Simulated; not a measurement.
**CH7BN2: one molecule under many settings**

How do the results and run time of CH7BN2 respond when the settings are drawn wide?

Method: the settings change from run to run; program: unnamed code, Gaussian basis.

### 1 The geometry

The geometry comes from an earlier relaxation with PBE0-D4 in a triple-zeta def2 set; it is a stationary point, not always the lowest conformer.

11 atoms, charge 0, spin multiplicity 1.

Atoms are counted from 1 here; the program's logs count them from 0.

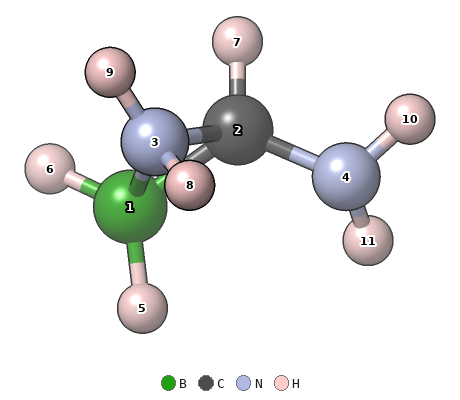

The structure; boron green, carbon dark grey, nitrogen light blue, hydrogen pink; atoms are numbered from 1 in the order of the file.

Geometry (Å):

```
B    -1.08321    0.58074    0.14990
C     0.44097    0.32648   -0.09862
N    -0.22491   -0.44584    1.03012
N     0.89651   -0.52834   -1.13094
H    -1.86635    0.02600   -0.57125
H    -1.41904    1.55660    0.75996
H     1.18163    1.00390    0.32147
H    -0.27739   -1.43436    0.83067
H     0.05414   -0.23594    1.97633
H     1.89920   -0.57780   -1.22821
H     0.46386   -0.32853   -2.01882
```

### 2 wPBEh/def2-TZVPD

This run has charge +1, multiplicity 2.

in.yaml reads:

```yaml
crystal:
  periodic: [false, false, false]
  atoms:
    - {symbol: B, position_ang: [-1.083212, 0.580738, 0.149895]}
    - {symbol: C, position_ang: [0.440969, 0.326478, -0.098620]}
    - {symbol: N, position_ang: [-0.224912, -0.445841, 1.030120]}
    - {symbol: N, position_ang: [0.896506, -0.528338, -1.130943]}
    - {symbol: H, position_ang: [-1.866350, 0.025997, -0.571252]}
    - {symbol: H, position_ang: [-1.419042, 1.556601, 0.759960]}
    - {symbol: H, position_ang: [1.181634, 1.003902, 0.321466]}
    - {symbol: H, position_ang: [-0.277393, -1.434361, 0.830673]}
    - {symbol: H, position_ang: [0.054138, -0.235944, 1.976330]}
    - {symbol: H, position_ang: [1.899204, -0.577802, -1.228212]}
    - {symbol: H, position_ang: [0.463858, -0.328528, -2.018817]}
basis:
  gaussian: {orbitals: def2-TZVPD}
total_charge: 1
magnetization: {spin_polarized: true, initial_magnetization: 1}
hamiltonian: {xc: {name: wPBEh}}
```

Command:

```console
> dft run in.yaml --threads 2 --pin off --events-out ev --progress --plain --max-ram 4352MiB
```

Output:

```text
Functional definition: wPBEh
  name "wPBEh"
  cite "Heyd, Scuseria & Ernzerhof, J. Chem. Phys. 118, 8207 (2003) doi:10.1063/1.1564060"
  cite "Krukau, Vydrov, Izmaylov & Scuseria, J. Chem. Phys. 125, 224106 (2006) doi:10.1063/1.2404663"
  cite "Heyd & Scuseria, J. Chem. Phys. 120, 7274 (2004) doi:10.1063/1.1668634"
  cite "Ernzerhof & Perdew, J. Chem. Phys. 109, 3313 (1998) doi:10.1063/1.476928"
  cite "Perdew, Burke & Ernzerhof, Phys. Rev. Lett. 77, 3865 (1996) doi:10.1103/PhysRevLett.77.3865"
  parent pbe
  parameter a = 0.25
  parameter omega = 0.11/bohr
  exchange = wpbe_x - a*pbe_x_sr(omega) + a*exact_x_sr(omega)
  correlation = pbe_c
1054 factors; their error is unknown
171 factors; integrals over basis functions are off by at most 3.3e-7 eV
mean field evaluation 1: about -4775.0042 eV, gradient 6.7e1 eV
mean field evaluation 2: about -4737.6188 eV, gradient 1.1e2 eV
mean field evaluation 4: about -4789.8945 eV, gradient 2.8e1 eV
mean field evaluation 8: about -4794.3768 eV, gradient 1.4e0 eV
mean field evaluation 16: about -4794.3938 eV, gradient 2.6e-3 eV
mean field evaluation 32: about -4793.3591 eV, gradient 7.0e0 eV
mean field -4794.39375799 eV, -176.1907208492 hartree, gradient 1.9e-5 eV, S^2 0.755935; 4 other end points of the search recorded, 0 dependent functions left out
reference -4794.39380022 eV, -176.1907224011 hartree; 16, 15 occupied and 195, 196 virtual orbitals, 1054 factors
Total energy: -4794.39380022 eV, -176.1907224011 hartree
```

Wall time 13 s (2 threads of Arm Neoverse V1, shared host); peak memory 0.55 GiB.

⟨S²⟩ 0.756.

### 3 BHLYP/STO-3G

This run has atoms shaken by 0.08 Å, a grid of angular degree 47, D4 dispersion, the search for lower states set to off.

in.yaml reads:

```yaml
crystal:
  periodic: [false, false, false]
  atoms:
    - {symbol: B, position_ang: [-1.196577, 0.577847, 0.296130]}
    - {symbol: C, position_ang: [0.370577, 0.319679, -0.225339]}
    - {symbol: N, position_ang: [-0.384932, -0.411406, 1.060822]}
    - {symbol: N, position_ang: [0.935849, -0.613763, -1.191946]}
    - {symbol: H, position_ang: [-1.943339, 0.045354, -0.453012]}
    - {symbol: H, position_ang: [-1.396682, 1.694826, 0.777398]}
    - {symbol: H, position_ang: [1.264561, 0.989850, 0.216833]}
    - {symbol: H, position_ang: [-0.298465, -1.449962, 0.758338]}
    - {symbol: H, position_ang: [0.109088, -0.231151, 2.023845]}
    - {symbol: H, position_ang: [1.746291, -0.487435, -1.308179]}
    - {symbol: H, position_ang: [0.462526, -0.280319, -2.171129]}
basis:
  gaussian: {orbitals: STO-3G, final_grid: {core_spheres: 20, valence_spheres: 16, degree: 47}}
hamiltonian: {xc: {name: BHLYP}, dispersion: d4}
scf: {lower_state_search: off}
output: {forces: true}
```

Launched as before.

Output, cut to the lines that bear on the results:

```text
Functional definition: BHLYP
  name "BHLYP"
  cite "Becke, J. Chem. Phys. 98, 1372 (1993) doi:10.1063/1.464304"
  cite "Becke, Phys. Rev. A 38, 3098 (1988) doi:10.1103/PhysRevA.38.3098"
  cite "Lee, Yang & Parr, Phys. Rev. B 37, 785 (1988) doi:10.1103/PhysRevB.37.785"
[...]
377 factors; integrals over basis functions are off by at most 8.4e-5 eV
[...]
mean field -4740.53324114 eV, -174.2113833630 hartree, gradient 3.2e-6 eV, S^2 0.000000; 0 other end points of the search recorded, 0 dependent functions left out
[...]
reference -4740.53337243 eV, -174.2113881880 hartree; 16, 16 occupied and 11, 11 virtual orbitals, 377 factors
Total energy: -4740.71399353 eV, -174.2180258909 hartree
Atom 0 at    -1.196577     0.577847     0.296130 Å, force     0.034928     2.457016    -3.200079 eV/Å
Atom 1 at     0.370577     0.319679    -0.225339 Å, force     1.265544     2.471971     3.649389 eV/Å
Atom 2 at    -0.384932    -0.411406     1.060822 Å, force     4.951941    -2.656128     1.167595 eV/Å
Atom 3 at     0.935849    -0.613763    -1.191946 Å, force   -23.138093    -1.494860    -0.982223 eV/Å
Atom 4 at    -1.943339     0.045354    -0.453012 Å, force    -0.156750     0.536576     0.820822 eV/Å
Atom 5 at    -1.396682     1.694826     0.777398 Å, force     0.123679    -2.117499    -0.481488 eV/Å
Atom 6 at     1.264561     0.989850     0.216833 Å, force    -2.720842    -1.757602    -0.789993 eV/Å
Atom 7 at    -0.298465    -1.449962     0.758338 Å, force    -0.900859     1.785127     1.135578 eV/Å
Atom 8 at     0.109088    -0.231151     2.023845 Å, force    -1.353643    -0.544778    -2.160431 eV/Å
Atom 9 at     1.746291    -0.487435    -1.308179 Å, force    20.310467     3.165064    -2.337940 eV/Å
Atom 10 at     0.462526    -0.280319    -2.171129 Å, force     1.583628    -1.844887     3.178769 eV/Å
Dipole moment:     0.606647    -0.270165     0.233855 e Å
Checks for a lower state left out: stability, starts, cluster_reference, orbital_swaps, neighbouring_geometries, increment
```

Wall time 1 s (2 threads of Arm Neoverse V1, shared host).

Largest force 23.207 eV/Å, dipole 3.38 D.

### 4 PBE0/STO-3G

Set apart from the defaults: the search for lower states set to light.

in.yaml reads:

```yaml
crystal:
  periodic: [false, false, false]
  atoms:
    - {symbol: B, position_ang: [-1.083212, 0.580738, 0.149895]}
    - {symbol: C, position_ang: [0.440969, 0.326478, -0.098620]}
    - {symbol: N, position_ang: [-0.224912, -0.445841, 1.030120]}
    - {symbol: N, position_ang: [0.896506, -0.528338, -1.130943]}
    - {symbol: H, position_ang: [-1.866350, 0.025997, -0.571252]}
    - {symbol: H, position_ang: [-1.419042, 1.556601, 0.759960]}
    - {symbol: H, position_ang: [1.181634, 1.003902, 0.321466]}
    - {symbol: H, position_ang: [-0.277393, -1.434361, 0.830673]}
    - {symbol: H, position_ang: [0.054138, -0.235944, 1.976330]}
    - {symbol: H, position_ang: [1.899204, -0.577802, -1.228212]}
    - {symbol: H, position_ang: [0.463858, -0.328528, -2.018817]}
basis:
  gaussian: {orbitals: STO-3G}
hamiltonian: {xc: {name: PBE0}}
scf: {lower_state_search: light}
output: {forces: true}
```

The command is unchanged.

Output, cut to the lines that bear on the results:

```text
Functional definition: PBE0
  name "PBE0"
  cite "Adamo & Barone, J. Chem. Phys. 110, 6158 (1999) doi:10.1063/1.478522"
  cite "Perdew, Burke & Ernzerhof, Phys. Rev. Lett. 77, 3865 (1996) doi:10.1103/PhysRevLett.77.3865"
  parent pbe
[...]
375 factors; integrals over basis functions are off by at most 7.1e-5 eV
[...]
mean field -4740.83704296 eV, -174.2225478740 hartree, gradient 6.7e-5 eV, S^2 0.000000; 0 other end points of the search recorded, 0 dependent functions left out
[...]
reference -4740.83706111 eV, -174.2225485409 hartree; 16, 16 occupied and 11, 11 virtual orbitals, 375 factors
Total energy: -4740.83706111 eV, -174.2225485409 hartree
Atom 0 at    -1.083212     0.580738     0.149895 Å, force    -1.033809     0.159118     0.034107 eV/Å
Atom 1 at     0.440969     0.326478    -0.098620 Å, force    -0.115594     1.066753    -0.344045 eV/Å
Atom 2 at    -0.224912    -0.445841     1.030120 Å, force    -1.014454     1.032098    -0.787317 eV/Å
Atom 3 at     0.896506    -0.528338    -1.130943 Å, force    -0.600806    -1.165774     0.796008 eV/Å
Atom 4 at    -1.866350     0.025997    -0.571252 Å, force     0.621851     0.484984     0.606981 eV/Å
Atom 5 at    -1.419042     1.556601     0.759960 Å, force     0.278230    -0.782558    -0.500982 eV/Å
Atom 6 at     1.181634     1.003902     0.321466 Å, force     0.452110     0.313977     0.328519 eV/Å
Atom 7 at    -0.277393    -1.434361     0.830673 Å, force    -0.139047    -1.767454    -0.235875 eV/Å
Atom 8 at     0.054138    -0.235944     1.976330 Å, force     0.547863     0.287207     1.764261 eV/Å
Atom 9 at     1.899204    -0.577802    -1.228212 Å, force     1.654564     0.060876    -0.220768 eV/Å
Atom 10 at     0.463858    -0.328528    -2.018817 Å, force    -0.650908     0.310774    -1.440889 eV/Å
Dipole moment:     0.613936    -0.329548     0.240073 e Å
```

Wall time 0.75 s (2 threads of Arm Neoverse V1, shared host).

Largest force 1.870 eV/Å, dipole 3.54 D.

### 5 revPBE0/cc-pVTZ-DK

Options: unrestricted orbitals, coordinates scaled by 0.96.

in.yaml reads:

```yaml
crystal:
  periodic: [false, false, false]
  atoms:
    - {symbol: B, position_ang: [-1.039883, 0.557508, 0.143899]}
    - {symbol: C, position_ang: [0.423331, 0.313419, -0.094675]}
    - {symbol: N, position_ang: [-0.215916, -0.428008, 0.988915]}
    - {symbol: N, position_ang: [0.860646, -0.507204, -1.085705]}
    - {symbol: H, position_ang: [-1.791696, 0.024957, -0.548402]}
    - {symbol: H, position_ang: [-1.362281, 1.494337, 0.729561]}
    - {symbol: H, position_ang: [1.134369, 0.963746, 0.308607]}
    - {symbol: H, position_ang: [-0.266298, -1.376986, 0.797446]}
    - {symbol: H, position_ang: [0.051973, -0.226507, 1.897277]}
    - {symbol: H, position_ang: [1.823235, -0.554690, -1.179083]}
    - {symbol: H, position_ang: [0.445304, -0.315387, -1.938065]}
basis:
  gaussian: {orbitals: cc-pVTZ-DK}
magnetization: {spin_polarized: true, initial_magnetization: 0}
hamiltonian: {xc: {name: revPBE0}}
```

The command is unchanged.

Output, cut to the lines that bear on the results:

```text
Functional definition: revPBE0
  name "revPBE0"
  cite "Zhang & Yang, Phys. Rev. Lett. 80, 890 (1998) doi:10.1103/PhysRevLett.80.890"
  cite "Adamo & Barone, J. Chem. Phys. 110, 6158 (1999) doi:10.1063/1.478522"
  cite "Perdew, Burke & Ernzerhof, Phys. Rev. Lett. 77, 3865 (1996) doi:10.1103/PhysRevLett.77.3865"
[...]
1163 factors; their error is unknown
[...]
mean field -4808.47735072 eV, -176.7082833359 hartree, gradient 4.6e-5 eV, S^2 0.000000; 0 other end points of the search recorded, 0 dependent functions left out
reference -4808.47738581 eV, -176.7082846255 hartree; 16, 16 occupied and 202, 202 virtual orbitals, 1163 factors
Total energy: -4808.47738581 eV, -176.7082846255 hartree
Relativity: scalar
```

Run time: 7 s. Hardware: 2 threads of Arm Neoverse V1, shared host; peak memory 0.56 GiB.

⟨S²⟩ 0.000.

### 6 r2SCAN50/pcseg-2

Options: charge -1, multiplicity 2, restricted open-shell orbitals, atoms shaken by 0.08 Å.

in.yaml reads:

```yaml
crystal:
  periodic: [false, false, false]
  atoms:
    - {symbol: B, position_ang: [-1.050825, 0.579295, 0.064964]}
    - {symbol: C, position_ang: [0.395815, 0.495453, -0.075413]}
    - {symbol: N, position_ang: [-0.192318, -0.404147, 1.165666]}
    - {symbol: N, position_ang: [0.901777, -0.643969, -0.991981]}
    - {symbol: H, position_ang: [-1.977631, -0.039872, -0.380420]}
    - {symbol: H, position_ang: [-1.558335, 1.577465, 0.606687]}
    - {symbol: H, position_ang: [1.094600, 0.988693, 0.295836]}
    - {symbol: H, position_ang: [-0.393576, -1.484893, 0.761251]}
    - {symbol: H, position_ang: [0.161782, -0.170389, 2.017376]}
    - {symbol: H, position_ang: [1.749442, -0.657049, -1.052409]}
    - {symbol: H, position_ang: [0.402013, -0.397332, -2.033194]}
basis:
  gaussian: {orbitals: pcseg-2}
total_charge: -1
magnetization: {spin_polarized: false, initial_magnetization: 1}
hamiltonian: {xc: {name: r2SCAN50}}
output: {forces: true}
```

Same command.

Output, cut to the lines that bear on the results:

```text
Functional definition: r2SCAN50
  name "r2SCAN50"
  cite "Bursch, Neugebauer, Ehlert & Grimme, J. Chem. Phys. 156, 134105 (2022) doi:10.1063/5.0086040"
  cite "Furness, Kaplan, Ning, Perdew & Sun, J. Phys. Chem. Lett. 11, 8208 (2020) doi:10.1021/acs.jpclett.0c02405"
  cite "Furness, Kaplan, Ning, Perdew & Sun, J. Phys. Chem. Lett. 11, 9248 (2020) doi:10.1021/acs.jpclett.0c03077"
  parent r2scan
[...]
1077 factors; their error is unknown
[...]
mean field -4799.81857524 eV, -176.3900792062 hartree, gradient 8.3e-6 eV, S^2 0.750000; 7 other end points of the search recorded, 0 dependent functions left out
[...]
reference -4799.81858608 eV, -176.3900796046 hartree; 17, 16 occupied and 201, 202 virtual orbitals, 1077 factors
Total energy: -4799.81858608 eV, -176.3900796046 hartree
Atom 0 at    -1.050825     0.579295     0.064964 Å, force    -3.402516     1.184321     2.926248 eV/Å
Atom 1 at     0.395815     0.495453    -0.075413 Å, force    -3.173484   -10.140752    -3.368388 eV/Å
Atom 2 at    -0.192318    -0.404147     1.165666 Å, force    -2.618152    -1.662289    -7.147277 eV/Å
Atom 3 at     0.901777    -0.643969    -0.991981 Å, force   -15.142189     3.679550    -2.430823 eV/Å
Atom 4 at    -1.977631    -0.039872    -0.380420 Å, force     0.672996    -0.212597    -0.861396 eV/Å
Atom 5 at    -1.558335     1.577465     0.606687 Å, force     0.639304    -0.364707    -0.243307 eV/Å
Atom 6 at     1.094600     0.988693     0.295836 Å, force     5.770665     4.765221     2.834766 eV/Å
Atom 7 at    -0.393576    -1.484893     0.761251 Å, force     1.352491     3.479371     2.033810 eV/Å
Atom 8 at     0.161782    -0.170389     2.017376 Å, force     1.232059     0.457970     3.338816 eV/Å
Atom 9 at     1.749442    -0.657049    -1.052409 Å, force    12.186268    -0.052546    -1.041726 eV/Å
Atom 10 at     0.402013    -0.397332    -2.033194 Å, force     2.482558    -1.133542     3.959277 eV/Å
Dipole moment:     0.102595     0.046482    -0.879446 e Å
```

It took 40 s on 2 threads of Arm Neoverse V1, shared host; peak memory 0.77 GiB.

Largest force 15.771 eV/Å.

### 7 B3LYP/def2-TZVP

Options: multiplicity 3, restricted open-shell orbitals, D3(BJ) with three-body dispersion.

in.yaml reads:

```yaml
crystal:
  periodic: [false, false, false]
  atoms:
    - {symbol: B, position_ang: [-1.083212, 0.580738, 0.149895]}
    - {symbol: C, position_ang: [0.440969, 0.326478, -0.098620]}
    - {symbol: N, position_ang: [-0.224912, -0.445841, 1.030120]}
    - {symbol: N, position_ang: [0.896506, -0.528338, -1.130943]}
    - {symbol: H, position_ang: [-1.866350, 0.025997, -0.571252]}
    - {symbol: H, position_ang: [-1.419042, 1.556601, 0.759960]}
    - {symbol: H, position_ang: [1.181634, 1.003902, 0.321466]}
    - {symbol: H, position_ang: [-0.277393, -1.434361, 0.830673]}
    - {symbol: H, position_ang: [0.054138, -0.235944, 1.976330]}
    - {symbol: H, position_ang: [1.899204, -0.577802, -1.228212]}
    - {symbol: H, position_ang: [0.463858, -0.328528, -2.018817]}
basis:
  gaussian: {orbitals: def2-TZVP}
magnetization: {spin_polarized: false, initial_magnetization: 2}
hamiltonian: {xc: {name: B3LYP}, dispersion: d3bjatm}
output: {forces: true}
```

Same command.

Output, cut to the lines that bear on the results:

```text
Functional definition: B3LYP
  name "B3LYP"
  cite "Stephens, Devlin, Chabalowski & Frisch, J. Phys. Chem. 98, 11623 (1994) doi:10.1021/j100096a001"
  cite "Becke, Phys. Rev. A 38, 3098 (1988) doi:10.1103/PhysRevA.38.3098"
  cite "Lee, Yang & Parr, Phys. Rev. B 37, 785 (1988) doi:10.1103/PhysRevB.37.785"
  cite "Vosko, Wilk & Nusair, Can. J. Phys. 58, 1200 (1980) doi:10.1139/p80-159"
[...]
967 factors; their error is unknown
[...]
mean field -4803.00909754 eV, -176.5073287381 hartree, gradient 3.1e-5 eV, S^2 2.000000; 7 other end points of the search recorded, 0 dependent functions left out
[...]
reference -4803.00938341 eV, -176.5073392435 hartree; 17, 15 occupied and 149, 151 virtual orbitals, 967 factors
Total energy: -4803.32434742 eV, -176.5189139576 hartree
Atom 0 at    -1.083212     0.580738     0.149895 Å, force    -1.659053    -0.773621     0.340020 eV/Å
Atom 1 at     0.440969     0.326478    -0.098620 Å, force     0.896501    -0.689645     0.240363 eV/Å
Atom 2 at    -0.224912    -0.445841     1.030120 Å, force    -1.641508     0.393412    -1.306236 eV/Å
Atom 3 at     0.896506    -0.528338    -1.130943 Å, force    -0.931435     2.054258     1.175623 eV/Å
Atom 4 at    -1.866350     0.025997    -0.571252 Å, force     0.221705     0.198548    -0.003252 eV/Å
Atom 5 at    -1.419042     1.556601     0.759960 Å, force     0.450776     0.092766    -0.069261 eV/Å
Atom 6 at     1.181634     1.003902     0.321466 Å, force     0.680818    -0.518155    -0.016885 eV/Å
Atom 7 at    -0.277393    -1.434361     0.830673 Å, force     0.022916    -0.280897     0.005425 eV/Å
Atom 8 at     0.054138    -0.235944     1.976330 Å, force     0.772978     0.459052     1.049061 eV/Å
Atom 9 at     1.899204    -0.577802    -1.228212 Å, force     2.412149    -0.072103    -0.034736 eV/Å
Atom 10 at     0.463858    -0.328528    -2.018817 Å, force    -1.225847    -0.863615    -1.380122 eV/Å
Dipole moment:    -0.013577    -0.209492     0.050098 e Å
```

It took 20 s on 2 threads of Arm Neoverse V1, shared host; peak memory 0.48 GiB.

Largest force 2.544 eV/Å, dipole 1.04 D.

### 8 r2SCAN0/cc-pVDZ

This run has atoms shaken by 0.03 Å, D3(BJ) dispersion.

in.yaml reads:

```yaml
crystal:
  periodic: [false, false, false]
  atoms:
    - {symbol: B, position_ang: [-1.083949, 0.598183, 0.187874]}
    - {symbol: C, position_ang: [0.443724, 0.321637, -0.040773]}
    - {symbol: N, position_ang: [-0.301778, -0.458320, 1.051619]}
    - {symbol: N, position_ang: [0.924872, -0.550052, -1.138785]}
    - {symbol: H, position_ang: [-1.868440, -0.010072, -0.614741]}
    - {symbol: H, position_ang: [-1.469148, 1.596769, 0.799147]}
    - {symbol: H, position_ang: [1.186114, 0.991784, 0.234230]}
    - {symbol: H, position_ang: [-0.205813, -1.433167, 0.917090]}
    - {symbol: H, position_ang: [0.051749, -0.214854, 1.955972]}
    - {symbol: H, position_ang: [1.900997, -0.645518, -1.226046]}
    - {symbol: H, position_ang: [0.426598, -0.322619, -2.025510]}
basis:
  gaussian: {orbitals: cc-pVDZ}
hamiltonian: {xc: {name: r2SCAN0}, dispersion: d3bj}
```

Launched as before.

Output, cut to the lines that bear on the results:

```text
Warning: the engine holds no damping parameters fitted to this dispersion correction and functional, so the run takes those fitted to r2scan0 beside the three-body term, which d3bj leaves out (hamiltonian.dispersion, under Limitations)
Functional definition: r2SCAN0
  name "r2SCAN0"
  cite "Bursch, Neugebauer, Ehlert & Grimme, J. Chem. Phys. 156, 134105 (2022) doi:10.1063/5.0086040"
  cite "Furness, Kaplan, Ning, Perdew & Sun, J. Phys. Chem. Lett. 11, 8208 (2020) doi:10.1021/acs.jpclett.0c02405"
  cite "Furness, Kaplan, Ning, Perdew & Sun, J. Phys. Chem. Lett. 11, 9248 (2020) doi:10.1021/acs.jpclett.0c03077"
  parent r2scan
[...]
1145 factors; their error is unknown
[...]
mean field -4803.48333130 eV, -176.5247565072 hartree, gradient 4.8e-5 eV, S^2 0.000000; 0 other end points of the search recorded, 0 dependent functions left out
reference -4803.48333897 eV, -176.5247567891 hartree; 16, 16 occupied and 75, 75 virtual orbitals, 1145 factors
Total energy: -4803.53949300 eV, -176.5268204116 hartree
```

It took 2.5 s on 2 threads of Arm Neoverse V1, shared host.

[end of part 1 of 2]
